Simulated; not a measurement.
# SiO₂: band edges and thermopower

SiO₂ (space group P3₁21, No. 152); a = 4.950 Å and c = 5.442 Å. Bands from the unnamed code (PBEsol, 12 × 12 × 8 k-points) were interpolated to a fine mesh. The Boltzmann equation is solved for rigid bands with a constant relaxation time τ.

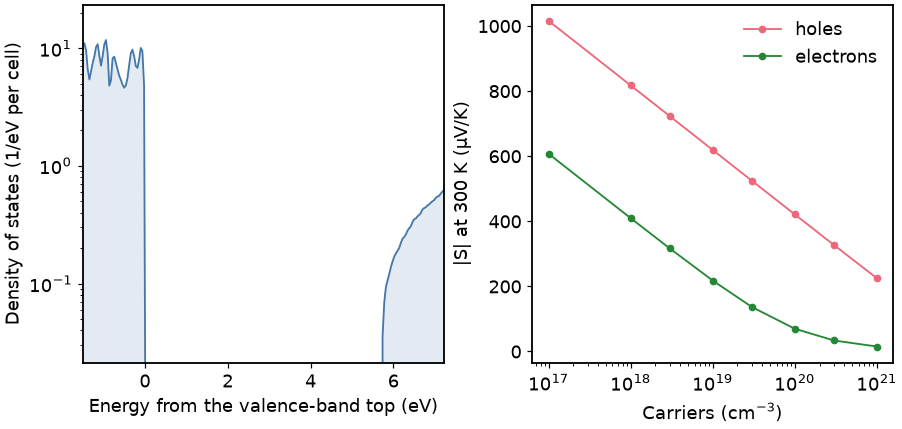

The computed gap is 5.72 eV; gaps from PBEsol are as a rule too small. Within 0.3 eV of the edges of the gap the cell has 2.4 states below and 0.033 above, both spins counted. Where an edge holds more states, the same number of carriers leaves the Fermi level further out of the band, so |S| is larger for holes: 421 against 70 µV/K for electrons at 10²⁰ cm⁻³. A crystal with so wide a gap can hardly be doped like this; the curves show what its bands alone would give.

Measured cost of this study's runs, whether or not they are used above (unnamed code, PBEsol, SiO2, 9 atoms, k-mesh 6×6×4, cutoff 600 eV), all on 4 threads of Arm Neoverse V2, shared host:

| run | dense mesh | runs | wall time |
| --- | --- | --- | --- |
| SCF | – | 1 | 3 s |
| cell relaxation | – | 2 | 6.4 to 20 s each |
| SCF, dense-mesh levels and bands, from a saved state | 12×12×8 | 1 | 24 s |
| SCF and states at listed k-points, from a saved state | – | 3 | 5.2 to 24 s each |

Each time is that of one step. Some steps read the files of earlier runs, which need not all be listed here.
